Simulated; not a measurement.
# AlN (P6_3mc): Au_Al, q = +1, part 2 of 2

How does the lattice of AlN (P6_3mc) respond to Au_Al at charge +1, and which states lie at the filling edge? The model is a cell of 72 host atoms with 1 Al taken out and 1 Au put in.

Plane-wave PAW DFT, r2SCAN; relaxation and single points of a defect supercell at fixed charge in a uniform background.

So far: The starting structure; Geometry, r2SCAN.

## Step 2: Geometry, r2SCAN (continued)

Level of this step: plane-wave PAW DFT, r2SCAN; relaxation of all atoms of a defect supercell at fixed charge in a uniform background; PAW set soft_1.

Step by step:

```csv
step,energy less that of the first step (eV),largest force component (eV/Å)
1,0.0000,6.1074
2,-3.3254,1.9636
3,-4.1356,0.2643
4,-4.1518,0.1899
5,-4.1581,0.1013
6,-4.1609,0.0745
7,-4.1649,0.0777
8,-4.1752,0.1747
9,-4.1830,0.3059
10,-4.1983,0.3144
11,-4.1967,0.2169
12,-4.2031,0.1299
13,-4.2045,0.0188
14,-4.2045,0.0187
```

Relaxation step 11 was tried and not accepted.

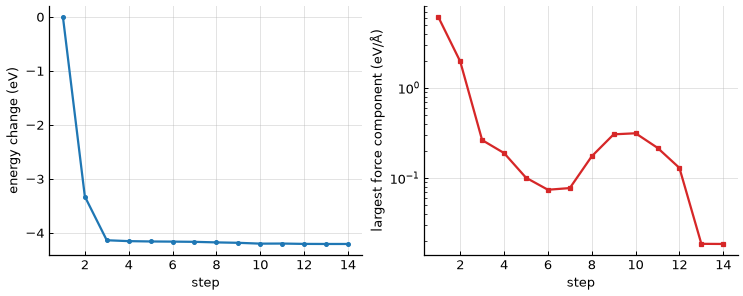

Energy and largest force along the relaxation.

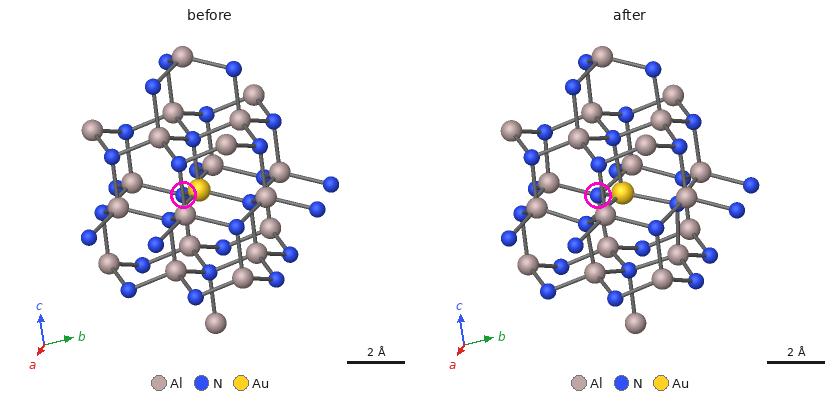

Before and after: the atoms that start within 5 Å of the centre. N11, which moves most, is ringed if it is among them.

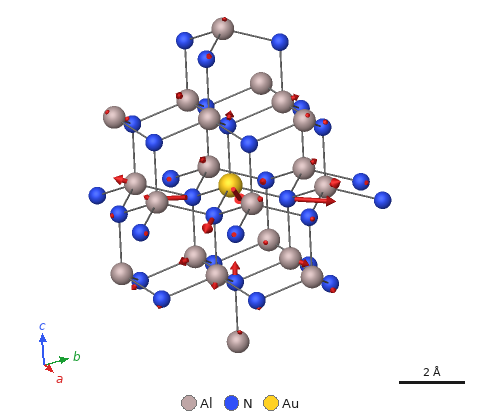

Displacements in the relaxation from the typed sites near the centre, exaggerated; the longest in the cell stands for 0.30 Å.

The atoms that moved most (Å, from the sites as typed, ahead of the random displacement):

```csv
atom,dx,dy,dz,length
N11,-0.209,-0.216,-0.032,0.302
N43,0.082,0.289,-0.029,0.302
Au34,-0.178,0.102,-0.142,0.250
N35,0.159,-0.094,-0.065,0.196
Al66,0.084,0.052,0.037,0.105
Al2,-0.003,-0.098,0.036,0.104
N36,-0.016,0.008,0.101,0.103
Al9,-0.047,-0.061,-0.030,0.082
```

The largest force component ends at 0.0187 eV/Å, within the tolerance of 0.02 eV/Å. The energy fell by 4.20 eV, counted from the randomly displaced start.

Neighbours of Au34 at the end:

```csv
atom,distance (Å)
N43,2.053
N11,2.053
N40,2.104
N35,2.242
N36,2.841
Al41,2.964
Al9,2.966
Al10,2.979
Al42,2.980
```

## Step 3: Levels and charges at this geometry

Defect states can disperse in a cell of this size, so the energy is taken again at a 2×2×2 shifted mesh, on the relaxed structure. This run also reports how far each state near the gap is spread, and the spin density at the nuclei.

The sampling is now a 2×2×2 shifted mesh.

Input file qp1_M1.point/input.yaml:

```yaml
crystal:
  checkpoint: "../qp1_M1.relax.run"
  host: checkpoint
total_charge: 1
basis:
  ecutwfc: 500
  xc_grid: 2
hamiltonian:
  xc: r2scan
  pseudopotentials: { kind: paw, paw: { folder: soft_1 } }
kpoints:
  mp_grid: { grid: [2, 2, 2], shift: [0.5, 0.5, 0.5] }
magnetization:
  spin_polarized: true
  initial_magnetization: 1
  spin_locking: { lock_magnetization: hard }
scf:
  occupations: { method: fermi_dirac, width: 0.01 }
  max_iter: 60
output:
  forces: true
  eigenvalues: true
  charged_corrections:
    epsilon: [4.49, 4.49, 4.72]
    static_epsilon: [8.15, 8.15, 9.65]
    defect_position: [0.444444, 0.555556, 0.499602]
  eigenstates: { localisation: true }
  populations: true
  efg: {}
checkpoint:
  read: "../qp1_M1.relax.run"
  write: "../qp1_M1.point.run"
  compress: false
  write_wavefunctions: false
  write_every: 100000
```

Launch:

```console
dft run input.yaml --threads 4 --pin off --max-ram 15073MiB --backend cpu --events-out ev --progress --plain --runs-dir out
```

Numbers of over 12 decimals in the logs are rounded to 6 here.

What it wrote:

```text
[...]
crystal.checkpoint: the structure is that of <dir>, a `relax` run, at its step 14: its result, under r2scan at a charge of 1 e; 72 atoms read, 0 with a starting moment; crystal.structure_sha256 for this input is
Au: output.efg is read without spin–orbit coupling, which moves field gradients at and beside such atoms by some per cent and up to a factor of two; PAW files take it under magnetization.noncollinear and magnetization.spin_orbit
[...]
Crystal: 72 atoms, lattice volume = 748.907 Å³
Basis set: ecut = 500 eV, 18913 PW (Γ), exchange–correlation on 144×144×150 points (8 copies of the dense FFT grid, shifted against one another)
Bands: 224, of which v1, the nominal top of the filled ones, is band 152 counted from 1 (151 counted from 0)
Symmetry: 1 space group operations
[...]
k-points: 4 of 8 (time reversal used)
[...]
Stability of the state it starts from, as read at its close in the collinear treatment: not read, because the mixer in use, unlike msr1, does not test its closes by its own steps (another_mixer); its run was given moments
Starting moments: Σ|m| = 1 μB on 72 of 72 sites; this step starts from the density that it was given
[...]
SCF iter  18: F=-46049.496358 eV  HF=-46049.496358 eV  |F-HF|=1.80e-8  |Δ(HF+E_count)|=   1.99e-7  Δρ=1.18e-6 (↑1.09e-6 ↓1.18e-6)  dr2=1.77e-8  dr2_τ=2.70e-10  dr2_m=7.18e-10  M=1.000 μB ∫|m|=1.689 μB  ethr=2.88e-11  ⟨swp⟩=4.0  Hψ=4478  notcnv=0
SCF 1 converged in 18 iterations: F = -46049.496358 eV  dr2 = 1.77e-8
[...]
at 3 of the mixer's solves, the last at iteration 8, it left a direction of its history that read negative out of its fit and stepped the other way along it
this state was not tested for a lower state beside it, because the mixer in use, unlike msr1, does not test its closes by its own steps (another_mixer; see scf.mixing.algorithm and scf.lower_state_search)
SCF converged after 18 iterations
Magnetization: 1.0000 μB (152.0000 up, 151.0000 down)
Absolute magnetization: 1.7092 μB (∫|ρ↑−ρ↓|, with the PAW one-centre terms)
[...]
Per-site moments (μB) at R_I (Å): [(-1.7456390328924436e-5, 0.776239), (-0.0015432, 0.747307), (0.000183407, 0.773250), [... 69 left out ...]
Free energy (F): -46049.496358 eV
[...]
Internal energy: -46049.496358 eV  (E = F + TS)
E sigma→0 (E₀):  -46049.496358 eV
Fermi energy:    8.077297 (↑ 8.067644, ↓ 8.113080) eV
[...]
--- Forces (eV/Å), atoms counted from 1 ---
  atom   1  Al     0.04495500    -0.01712710    -0.03740473
  atom   2  Al     0.04593543    -0.10864365     0.06623052
  [... 8 atoms left out ...]
  atom  11  N     -0.06456171     0.31992249    -0.27491967
  [... 1 atom left out ...]
  atom  13  Al     0.06631175     0.02668959     0.01609145
  [... 19 atoms left out ...]
  atom  33  Al    -0.01000829    -0.00917891    -0.07570246
  atom  34  Au     0.24005736    -0.11825966     0.14206715
  atom  35  N     -0.03231343    -0.05958804     0.04661898
  atom  36  N     -0.02216934     0.03304630    -0.03536903
  atom  37  Al    -0.02402397     0.02459557     0.01340411
  [... 2 atoms left out ...]
  atom  40  N      0.08110268     0.00378122     0.17820744
  [... 2 atoms left out ...]
  atom  43  N     -0.37165413    -0.07766073    -0.20707975
  [... 1 atom left out ...]
  atom  45  Al     0.02176001    -0.07563070     0.02359232
  [... 27 atoms left out ...]
  max |Σ_I F_I| component: 4.44e-2 eV/Å
--- PAW observables at the nuclei: V_zz in 10²¹ V/m², potentials from the cell's mean, atoms counted from 1 ---
  [... 20 lines on atoms farther from the defect left out ...]
  atom  11  N  V_zz =    +6.322841   η = 0.1044   by run symmetry: allowed
            electrostatic potential = -516.438113 V   contact ρ = 1412.525889 e/Å³   contact ρ_s (e/Å³): all electrons +0.231748, valence +0.447984
  [... 2 lines on atoms farther from the defect left out ...]
  atom  13  Al V_zz =    +1.167778   η = 0.7557   by run symmetry: allowed
[...]
atom  33  Al V_zz =    -0.904179   η = 0.9971   by run symmetry: allowed
[...]
atom  34  Au V_zz =   -45.199556   η = 0.9491   by run symmetry: allowed
[...]
atom  35  N  V_zz =    +8.568435   η = 0.0561   by run symmetry: allowed
[...]
atom  36  N  V_zz =    +2.577136   η = 0.1358   by run symmetry: allowed
[...]
atom  37  Al V_zz =    +1.300209   η = 0.7736   by run symmetry: allowed
[...]
atom  40  N  V_zz =   +10.740746   η = 0.0228   by run symmetry: allowed
[...]
atom  43  N  V_zz =    +6.538597   η = 0.0706   by run symmetry: allowed
[...]
atom  45  Al V_zz =    +1.162319   η = 0.7513   by run symmetry: allowed
[...]
F Makov-Payne    = n/a  (the rows are of the electrons' constant alone; dft place-levels tells what screens the charge)
[...]
--- Band table (eV; the first three rows and the last of 8) ---
[...]
[... further k-points left out ...]
--- Löwdin populations: 72 sites ---
  site symbol       q [e]    m [muB]
     0     Al      1.8506     0.0000
     1     Al      1.8655    -0.0049
  [... 8 atoms left out ...]
    10      N      5.9736     0.2259
  [... 1 atom left out ...]
    12     Al      1.8664    -0.0028
  [... 19 atoms left out ...]
    32     Al      1.8756    -0.0084
    33     Au     17.7459     0.1745
    34      N      5.8999     0.5417
    35      N      6.0209     0.0107
    36     Al      1.8650    -0.0029
  [... 2 atoms left out ...]
    39      N      5.8584     0.0926
  [... 2 atoms left out ...]
    42      N      5.9705    -0.1449
  [... 1 atom left out ...]
    44     Al      1.8662     0.0008
  [... 27 atoms left out ...]
  spilling = 0.008148 (of n_electrons = 303.000000)
```

It took 4.5 min on 4 threads of Arm Neoverse V2, shared host; peak memory 4.7 GiB; 17 min of CPU time.

Under r2SCAN at a 2×2×2 shifted mesh the largest force component on this structure is 0.37 eV/Å, so it isn't at rest in these settings.

States next to the filling edge at the first k-point, on the run's own zero (eigenstates.tsv). The participation number counts the atoms that a state is spread over, of 72; bands count from 0.

```csv
spin,band,energy (eV),occupation,participation,largest share on,share
down,145,6.681,1.00,38.7,N43,0.06
down,146,6.798,1.00,42.0,N71,0.04
down,147,6.823,1.00,42.8,N31,0.05
down,148,6.918,1.00,39.8,N63,0.04
down,149,6.997,1.00,40.1,N55,0.05
down,150,7.401,1.00,6.8,Au34,0.27
down,151,8.415,0.00,6.3,Au34,0.28
down,152,8.511,0.00,6.2,N35,0.26
down,153,13.110,0.00,30.2,Au34,0.11
down,154,13.205,0.00,65.6,Al18,0.02
down,155,13.269,0.00,62.4,Al38,0.03
up,146,6.774,1.00,41.5,N55,0.05
up,147,6.800,1.00,40.8,N31,0.05
up,148,6.897,1.00,39.8,N63,0.04
up,149,6.983,1.00,40.6,N55,0.05
up,150,7.317,1.00,7.8,Au34,0.25
up,151,7.442,1.00,7.9,Au34,0.24
up,152,8.283,0.00,6.2,Au34,0.30
up,153,12.983,0.00,21.6,Au34,0.15
up,154,13.205,0.00,65.2,Al18,0.02
up,155,13.257,0.00,63.1,Al38,0.03
up,156,13.465,0.00,60.1,Al66,0.04
```

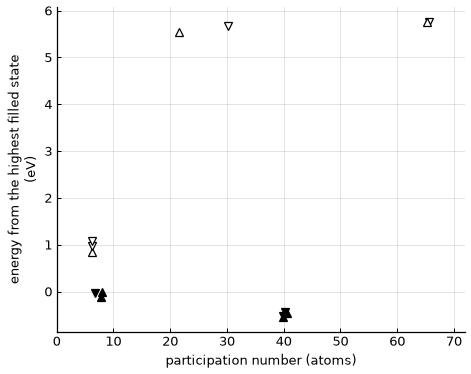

States next to the filling edge at the first k-point: energy against spread. Filled marks are occupied, open marks empty; triangles up and down are the spins.

Under r2SCAN at the first k-point of a 2×2×2 shifted mesh, the highest filled state is spin up, spread over 8 of 72 atoms, and the lowest empty one, 0.84 eV above it, is spin up, spread over 6 of 72 atoms.

Valence electrons by atom (Löwdin), nearest atoms first, with the excess over far atoms of the same element, which can also hold differences between inequivalent host sites (the log counts sites from 0):

```csv
atom,distance from the centre (Å),electrons,excess
Au34,0.25,17.746,-
N40,1.95,5.858,-0.203
N35,2.08,5.900,-0.162
N43,2.17,5.971,-0.091
N11,2.17,5.974,-0.088
N36,2.98,6.021,-0.040
Al37,3.07,1.865,0.011
Al13,3.11,1.866,0.012
```

The largest moments in the atoms' spheres: N35 0.36, Au34 0.17, N11 0.14, N43 -0.08, N40 0.06, N59 0.04 μB.

Contact couplings A = (2/3) μ0 ge μB gN μN ρs / (2S h), for each element's most abundant magnetic isotope:

```csv
atom,isotope,distance from the centre (Å),contact spin density (e/Å³),A (MHz)
Au34,197Au,0.25,-7.49,-86.3
N35,14N,2.08,0.702,33.6
Al26,27Al,3.13,-0.120,-20.8
Al33,27Al,3.12,-0.0954,-16.5
Al66,27Al,3.19,0.0940,16.2
Al58,27Al,3.13,-0.0932,-16.1
Al42,27Al,3.15,0.0919,15.9
Al2,27Al,3.19,-0.0698,-12.1
N11,14N,2.17,0.232,11.1
Al9,27Al,3.14,-0.0482,-8.3
```

From the caveats of place-levels on the r2SCAN run of this state at a 2×2×2 shifted mesh, each cut to its opening words:

- charge +1 (1 μB): its displacements don't fall off away from the defect: farther atoms stand 0.015 Å off the host's places
- charge +1 (1 μB): flagged: stability check not made

## Step 4: Summary of results

```yaml
charge: +1
total_moment: 1.00 μB, locked in the input
energy_over_the_lowest_state_of_this_charge_uncorrected: 0.27 eV
energy_gained_in_the_first_finished_relaxation_of_this_state_as_set_up: 4.20 eV, from the randomly displaced start
largest_displacement_from_the_ideal_sites: 0.30 Å
neighbours_of_au34: N 2.05, N 2.05, N 2.10, N 2.24, N 2.84, Al 2.96, Al 2.97, Al 2.98, Al 2.98 Å
correction_by_place_levels_image_charge_and_alignment_r2scan: 0.57 eV
move_of_au34_off_its_site: 0.25 Å
highest_filled_state_at_the_first_k_point: spin up, spread over 8 of 72 atoms
lowest_empty_state_at_the_first_k_point: 0.84 eV above it, spin up, spread over 6 of 72 atoms
largest_moment_in_an_atom_s_sphere: 0.36 μB on N35
```

**Reading.** At charge +1 the cell relaxes by 4.20 eV from its start (a figure that depends in part on that start) in its first finished relaxation; after the last one (r2SCAN) atoms stand up to 0.30 Å from the ideal sites; at the first k-point the highest filled state is spread over 8 of 72 atoms and the lowest empty one lies 0.84 eV above it. place-levels (r2SCAN) holds charge +1 at 3 μB (lowest) and 1 μB (0.27 eV over the lowest), and puts (+1/0) at 0.81 eV above the valence top, with a gap of 4.88 eV. Another run of this charge, with another spin or start, lies 0.27 eV lower under r2SCAN at a 2×2×2 shifted mesh, so this is not the ground state. The energy fell by 4.204 eV from the randomly displaced start; against the sites as typed, N11 ends farthest off, by 0.30 Å. Keep in mind: r2SCAN makes the gap too small and tends to spread out bound carriers; spin–orbit coupling, which can matter with heavy atoms, is left out; force components of up to 0.37 eV/Å remain in a run at the final settings.

[Logs are printed without paths, hosts, clocks, repeated set-up lines and the standing remarks that a program may print on its own settings, such as how far it seeks lower states.]

[Hosts, paths, dates, database ids (printed as entryN), source tags and the programs' standing remarks are cut or masked in the printed files.]

[A defect's name tells the site on which it was built; relaxed atoms can leave that site.]

[For some hosts the program warned that the k-mesh of the response run may be too coarse for force constants and the static dielectric constant; such warnings are not shown here.]
